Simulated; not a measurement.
**TiSiH2 (quintet): correlated methods under varied settings at distance Ti1–Si2 = 3.046 Å**

What do other methods and options give for TiSiH2 (quintet) at this geometry, and how long do they take?

Program: an electronic-structure code, Gaussian basis. Level of theory: the settings change from run to run. These are calculated values, not measurements.

12 further runs of the same task are left out: 1 for a mislabelled method, 10 that didn't finish, 1 set aside as unsound or not needed.

## (1) What is computed

The geometry derives from a PBE0/def2-TZVP stationary point (not a proven minimum). One bond is set to the value named and the two fragments are kept rigid.

4 atoms, charge 0, spin multiplicity 5.

Atoms are counted from 1 here; the program's logs count them from 0.

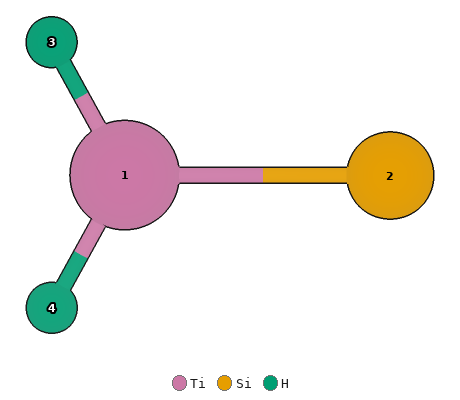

The geometry (titanium pink, silicon amber, hydrogen teal); atoms are numbered from 1 in the order of the file.

## (2) CISD/STO-3G

Contents of in.yaml:

```yaml
crystal:
  periodic: [false, false, false]
  atoms:
    - {symbol: Ti, position_ang: [0.000000, 0.000000, 1.075566]}
    - {symbol: Si, position_ang: [0.000000, 0.000000, -1.970434]}
    - {symbol: H, position_ang: [0.000000, 1.527869, 1.913049]}
    - {symbol: H, position_ang: [0.000000, -1.527869, 1.913049]}
basis:
  gaussian: {orbitals: STO-3G, point_charges: [{charge: 0.50, position_ang: [2.589, -0.011, 0.903]}]}
magnetization: {spin_polarized: false, initial_magnetization: 4}
correlation: {active_space: {ras: {orbitals: [7, 4, 8], electrons: 18, max_holes: 2, max_particles: 2}, fixed_orbitals: true}}
scf: {lower_state_search: full}
output: {forces: true}
```

On the command line:

```bash
dft run in.yaml --threads 1 --pin off --events-out ev --progress --plain --max-ram 2393MiB
```

What it wrote, shortened:

```text
Functional definition: HF
  name "HF"
  cite "Fock, Z. Phys. 61, 126 (1930) doi:10.1007/BF01340294"
  parent pbe
[...]
359 factors; integrals over basis functions are off by at most 3.2e-4 eV
[...]
mean field -30647.98745736 eV, -1126.2927651061 hartree, gradient 2.7e-6 eV, S^2 6.000000; 18 other end points of the search recorded, 0 dependent functions left out
reference -30647.98745736 eV, -1126.2927651061 hartree; 21, 17 occupied and 8, 12 virtual orbitals, 359 factors
state -30651.12900560 eV, -1126.4082148744 hartree
[...]
Total energy: -30651.12900560 eV, -1126.4082148744 hartree
Atom 0 at     0.000000     0.000000     1.075566 Å, force     0.241646     0.000626    -4.010899 eV/Å
Atom 1 at     0.000000     0.000000    -1.970434 Å, force    -0.053603    -0.000253     4.315126 eV/Å
Atom 2 at     0.000000     1.527869     1.913049 Å, force    -0.036264    -0.580349    -0.175605 eV/Å
Atom 3 at     0.000000    -1.527869     1.913049 Å, force    -0.035741     0.579792    -0.176126 eV/Å
Dipole moment:    -0.332043     0.000711    -0.368243 e Å
```

Wall time 3.6 s (1 thread of Intel Xeon 6975P-C, shared host).

From the report: 83,851 determinants.

## (3) BCCD on ROHF/STO-3G

Contents of in.yaml:

```yaml
crystal:
  periodic: [false, false, false]
  atoms:
    - {symbol: Ti, position_ang: [0.000000, 0.000000, 1.075566]}
    - {symbol: Si, position_ang: [0.000000, 0.000000, -1.970434]}
    - {symbol: H, position_ang: [0.000000, 1.527869, 1.913049]}
    - {symbol: H, position_ang: [0.000000, -1.527869, 1.913049]}
basis:
  gaussian: {orbitals: STO-3G}
magnetization: {spin_polarized: false, initial_magnetization: 4}
correlation: {method: bccd, electrons: outside_noble_gas}
scf: {lower_state_search: off}
```

The command is unchanged.

What it wrote, shortened:

```text
Functional definition: HF
  name "HF"
  cite "Fock, Z. Phys. 61, 126 (1930) doi:10.1007/BF01340294"
  parent pbe
[...]
359 factors; integrals over basis functions are off by at most 3.2e-4 eV
[...]
mean field -30648.11167613 eV, -1126.2973300615 hartree, gradient 2.0e-6 eV, S^2 6.000000; 0 other end points of the search recorded, 0 dependent functions left out
14 core orbitals not correlated: weight in the atoms' cores, before any rotation towards them, 1.000 or more for the frozen orbitals, at most 0.000 for the correlated occupied ones
reference -30648.11167613 eV, -1126.2973300615 hartree; 7, 3 occupied and 8, 12 virtual orbitals, 359 factors
second order -1.17054642 eV of doubles, -0.03470618 eV of singles
cycle   1  -1.59266909 eV  change   -3.9e-1 eV  update   9.5e-2
[...]
cycle  19  -1.93899825 eV  change    2.5e-6 eV  update   7.7e-6
Total energy: -30650.05067438 eV, -1126.3685869330 hartree
Checks for a lower state left out: stability, starts, cluster_reference, orbital_swaps, neighbouring_geometries, increment
```

Run time: 0.33 s. Hardware: 1 thread of Intel Xeon 6975P-C, shared host.

From the report: correlation -1.9390 eV; largest double amplitude 0.11.

## (4) HF/6-31G*

in.yaml, as its differences from that of step 3:

```diff
@@ -8,5 +8,5 @@
 basis:
-  gaussian: {orbitals: STO-3G}
+  gaussian: {orbitals: "6-31G*"}
 magnetization: {spin_polarized: false, initial_magnetization: 4}
-correlation: {method: bccd, electrons: outside_noble_gas}
-scf: {lower_state_search: off}
+hamiltonian: {xc: hf}
+output: {orbitals: {seedname: orbitals}}
```

Launched as before.

What it wrote, shortened:

```text
Functional definition: HF
  name "HF"
  cite "Fock, Z. Phys. 61, 126 (1930) doi:10.1007/BF01340294"
  parent pbe
[...]
597 factors; integrals over basis functions are off by at most 4.3e-4 eV
[...]
mean field -30974.40152241 eV, -1138.2882607450 hartree, gradient 5.9e-6 eV, S^2 6.000000; 12 other end points of the search recorded, 0 dependent functions left out
reference -30974.40152241 eV, -1138.2882607450 hartree; 21, 17 occupied and 38, 42 virtual orbitals, 597 factors
Total energy: -30974.40152241 eV, -1138.2882607450 hartree
```

Wall time 4.2 s (1 thread of Intel Xeon 6975P-C, shared host).

## (5) CISD/def2-SVP

in.yaml, as its differences from that of step 4:

```diff
@@ -8,5 +8,6 @@
 basis:
-  gaussian: {orbitals: "6-31G*"}
+  gaussian: {orbitals: def2-SVP}
 magnetization: {spin_polarized: false, initial_magnetization: 4}
-hamiltonian: {xc: hf}
-output: {orbitals: {seedname: orbitals}}
+hamiltonian: {pseudopotentials: {relativity: none}}
+correlation: {active_space: {ras: {orbitals: [7, 4, 38], electrons: 18, max_holes: 2, max_particles: 2}, fixed_orbitals: true}}
+scf: {lower_state_search: light}
```

The command is unchanged.

What it wrote, shortened:

```text
Functional definition: HF
  name "HF"
  cite "Fock, Z. Phys. 61, 126 (1930) doi:10.1007/BF01340294"
  parent pbe
[...]
622 factors; integrals over basis functions are off by at most 1.0e-3 eV
[...]
mean field -30971.07913577 eV, -1138.1661652881 hartree, gradient 3.0e-6 eV, S^2 6.000000; 34 other end points of the search recorded, 0 dependent functions left out
reference -30971.07913577 eV, -1138.1661652881 hartree; 21, 17 occupied and 38, 42 virtual orbitals, 622 factors
state -30979.12659171 eV, -1138.4619038391 hartree
Total energy: -30979.12659171 eV, -1138.4619038391 hartree
```

Wall time 2.7 min (1 thread of Intel Xeon 6975P-C, shared host).

From the report: 476,525 determinants.

## (6) CCSD on ROHF/def2-SVPD

Contents of in.yaml:

```yaml
crystal:
  periodic: [false, false, false]
  atoms:
    - {symbol: Ti, position_ang: [0.000000, 0.000000, 1.075566]}
    - {symbol: Si, position_ang: [0.000000, 0.000000, -1.970434]}
    - {symbol: H, position_ang: [0.000000, 1.527869, 1.913049]}
    - {symbol: H, position_ang: [0.000000, -1.527869, 1.913049]}
basis:
  gaussian: {orbitals: def2-SVPD}
magnetization: {spin_polarized: false, initial_magnetization: 4}
correlation: {method: ccsd, electrons: outside_noble_gas}
accuracy: high
```

Same command.

What it wrote, shortened:

```text
Functional definition: HF
  name "HF"
  cite "Fock, Z. Phys. 61, 126 (1930) doi:10.1007/BF01340294"
  parent pbe
[...]
1508 factors; integrals over basis functions are off by at most 4.2e-9 eV
[...]
mean field -30971.22963357 eV, -1138.1716959802 hartree, gradient 2.6e-8 eV, S^2 6.000000; 59 other end points of the search recorded, 0 dependent functions left out
[...]
determinant -30971.22963357 eV, -1138.1716959802 hartree, with singles and doubles -30976.15127713 eV, -1138.3525630451 hartree
determinant -30971.13826002 eV, -1138.1683380642 hartree, with singles and doubles -30975.97923081 eV, -1138.3462404593 hartree
determinant -30971.04339536 eV, -1138.1648518524 hartree, with singles and doubles -30975.95293698 eV, -1138.3452741791 hartree
determinant -30971.01621407 eV, -1138.1638529583 hartree, with singles and doubles -30975.73505137 eV, -1138.3372670305 hartree
[...]
determinant -30970.97379910 eV, -1138.1622942368 hartree, with singles and doubles -30975.84061784 eV, -1138.3411465266 hartree
determinant -30970.95320268 eV, -1138.1615373324 hartree, with singles and doubles -30975.88590225 eV, -1138.3428106981 hartree
determinant -30970.90775494 eV, -1138.1598671588 hartree, with singles and doubles -30976.12950181 eV, -1138.3517628167 hartree
determinant -30970.66541676 eV, -1138.1509613950 hartree, with singles and doubles -30976.04978908 eV, -1138.3488334280 hartree
14 core orbitals not correlated: weight in the atoms' cores, before any rotation towards them, 0.999 or more for the frozen orbitals, at most 0.000 for the correlated occupied ones
reference -30971.22963357 eV, -1138.1716959802 hartree; 7, 3 occupied and 53, 57 virtual orbitals, 1508 factors
second order -3.77296141 eV of doubles, -0.03161845 eV of singles
cycle   1  -4.93108594 eV  change   -1.9e-6 eV  update   5.0e-6
[...]
cycle  24  -4.93108733 eV  change  -3.4e-10 eV  update  7.9e-10
Total energy: -30976.16072089 eV, -1138.3529100970 hartree
```

Wall time 2.8 min (1 thread of Intel Xeon 6975P-C, shared host); peak memory 0.42 GiB.

From the report: correlation -4.9311 eV; T1 0.058; largest double amplitude 0.07.

## (7) All runs side by side

```tsv
level	correlated	functions	energy (eV)	time
CISD/STO-3G (beside a point charge)	valence	29	-30651.1290	3.6 s
BCCD on ROHF/STO-3G	outside noble gas	29	-30650.0507	0.33 s
HF/6-31G*		59	-30974.4015	4.2 s
CISD/def2-SVP	valence	59	-30979.1266	2.7 min
CCSD on ROHF/def2-SVPD	outside noble gas	74	-30976.1607	2.8 min
```

## (8) What came out

```
quantity                            value
    runs                                5
quickest      BCCD on ROHF/STO-3G, 0.33 s
 slowest  CCSD on ROHF/def2-SVPD, 2.8 min
```

In words: Total energies in different bases, with other cores or another treatment of relativity can't be set against each other. CCSD on ROHF/def2-SVPD took 512 times as long as BCCD on ROHF/STO-3G; the jobs differ in more than the method.
